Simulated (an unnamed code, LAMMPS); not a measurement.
# Elastic response of amorphous Cd12Hg24S36 (72 atoms): runs compared

How stiff is amorphous Cd12Hg24S36 (72 atoms)?

Computed with the unnamed code: Kohn-Sham DFT, PBE, PAW (set soft_1, large core), plane waves.

### Step 1. The cell as built

The cell holds 72 atoms: 12 Cd, 24 Hg and 36 S. Its edges and angles: a = 12.348 Å, b = 12.348 Å, c = 12.348 Å, α = 90.0°, β = 90.0°, γ = 90.0°. 72 atoms (12 Cd, 24 Hg, 36 S) placed at random at 6.45 g/cm³, melted at 2500 K for 10 ps at fixed volume with the Stillinger-Weber II-VI potential (Zhou et al., Phys. Rev. B 88, 085309 (2013)). Quenched from 2500 K to 100 K at 100 K/ps and fixed volume, held 5 ps, then minimised at fixed cell.

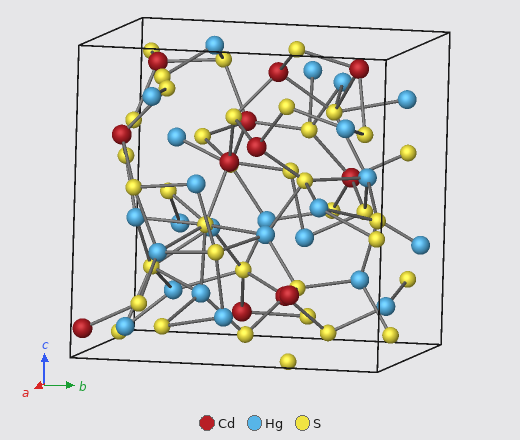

The cell as built. Bonds to atoms that aren't drawn are left out. Some periodic images of atoms are drawn too.

Limits known from the start: The quench rate of 100 K/ps is orders of magnitude faster than experiment, which tends to freeze in extra defects. The starting topology of bonds comes from the classical model, and needn't be the one that DFT or experiment would give. Only the Γ point is sampled. Spin–orbit coupling is left out, which matters for the levels of the heavy elements.

### Step 2. The reference run

The reference is a single point at the end of the relaxation.

Every strained cell starts from the geometry of this run, and its atoms are relaxed with the cell held.

Its input, with most atom lines left out:

```yaml
crystal:
  lattice:
    - [13.82166, -0.63644, 0.14943]
    - [-0.63644, 11.71251, 0.40657]
    - [0.14943, 0.40657, 13.65104]
  atoms:
    - { symbol: Cd, position: [0.95305, 0.98741, 0.09905] }
    - { symbol: Cd, position: [0.74555, 0.06915, 0.64668] }
    - { symbol: Cd, position: [0.2469, 0.38625, 0.69927] }
    - { symbol: Cd, position: [0.72653, 0.85542, 0.91223] }
    - { symbol: Cd, position: [0.19054, 0.0746, 0.90298] }
    - { symbol: Cd, position: [0.21924, 0.75139, 0.56667] }
    - { symbol: Cd, position: [0.37234, 0.55835, 0.17018] }
    [... atom lines 8 to 72 left out ...]
kpoints:
  mp_grid: { grid: [1, 1, 1] }
hamiltonian:
  xc: pbe
  pseudopotentials: { kind: paw, core: large, paw: { folder: soft_1 } }
scf:
  occupations: { method: gaussian, width: 0.025 }
output:
  forces: true
  stress: true
  populations: true
  dos:
    method: { smearing: { sigma: 0.08 } }
    de: 0.1
    projected: { site_lists: { Cd: [Cd], Hg: [Hg], S: [S] } }
  eigenvalues: true
  write_density: true
  write_potential: true
  volumetric_format: npy
```

```
free energy per atom   : -5497.2270 eV/atom
r.m.s. force component : 0.00451 eV/Å
pressure               : -0.01359 GPa
```

Filled and empty levels are parted by 0.87 eV (at Γ alone); a semilocal functional tends to put such gaps too low. In a disordered cell it changes from sample to sample, and tail or defect levels can set it.

### Step 3. The runs

Each row is one run, on 4 threads of Arm Neoverse V1, shared host. The free energy is the program's total, comparable only between runs with the same functional, potentials and atoms.

```csv
run,atoms,outcome,"ionic steps, all passes",free energy (eV),time,host memory (GiB)
Single point at the start,72,converged,-,-395781.752,48 s,2.6
Cell and atoms relaxed,72,converged,47,-395800.343,24 min,3.0
Single point at the relaxed geometry,72,converged,-,-395800.343,51 s,3.0
Volume -3 %,72,converged,5,-395800.271,2.8 min,2.9
Volume +3 %,72,converged,4,-395800.275,2.2 min,3.0
Volume -6 %,72,converged,6,-395800.031,2.9 min,2.8
Volume +6 %,72,converged,24,-395800.637,13 min,3.1
Volume -10 %,72,cut at the time limit,24,-395800.441,11 min,2.8
```

In some runs the program notes that potentials were chosen by core size and the SCF threshold is loose for the stress.

### Step 4. Pressure against volume

Atoms are relaxed at each volume, in the scaled cell.

```csv
volume change (%),volume (Å³/atom),energy change (meV/atom),pressure (GPa),largest move on relaxing (Å),bonds,gap (eV)
-6,28.745,4.34,0.82,0.24,99,0.891
-3,29.663,1.01,0.38,0.11,99,0.886
+0,30.580,0.00,-0.01,-,99,0.87
+3,31.497,0.95,-0.35,0.10,97,0.851
+6,32.415,-4.07,-0.08,1.54,95,1.19
```

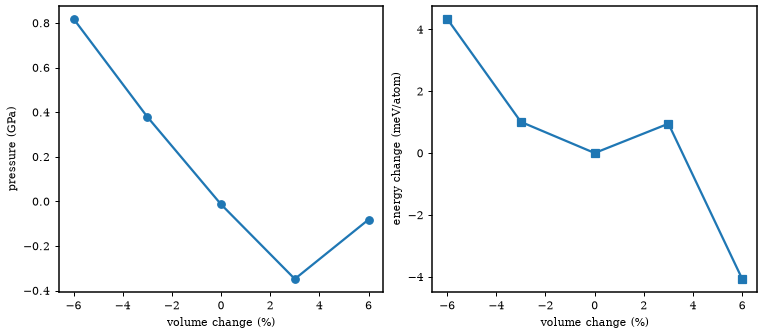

Pressure and energy against volume.

### Step 5. Findings

The pressure doesn't fall steadily with volume, which points to a change of structure or electronic state along the way, so no single bulk modulus describes it. The count of bonds runs from 95 to 99 over the series, so at some points contacts cross the cutoffs. At +6 % some atom moved by over 0.5 Å on relaxing, so that point may sit in another local minimum. At +6 % the energy lies below that of a less strained cell, so the structure found a lower minimum there. The gap goes from 0.891 eV at the smallest volume to 1.19 eV at the largest, not monotonically (lowest 0.851, highest 1.19 eV), on the run's k-points.

**Limits.** Strains are finite and relaxations stop at the force tolerance of the input, which can leave moduli too stiff; they are those of a static cell at zero temperature. Volumes are changed with the cell's shape held, so in an anisotropic solid the modulus lies over the one under free hydrostatic load. The program notes that the SCF threshold of the relaxations is loose for the stress. The cell edges changed by +12, -5 and +11 % with the Γ point alone; in so small a cell a change of shape can follow the discrete levels, so shape, energy gain and any gap at the end may be artefacts of the sampling.

The DFT runs together took 58 min of wall time.

[Logs are printed without paths, hosts, clocks, repeated set-up lines and the standing remarks that a program may print on its own settings, such as how far it seeks lower states.]

[Hosts, paths, dates, database ids (printed as entryN), source tags and the programs' standing remarks are cut or masked in the printed files.]
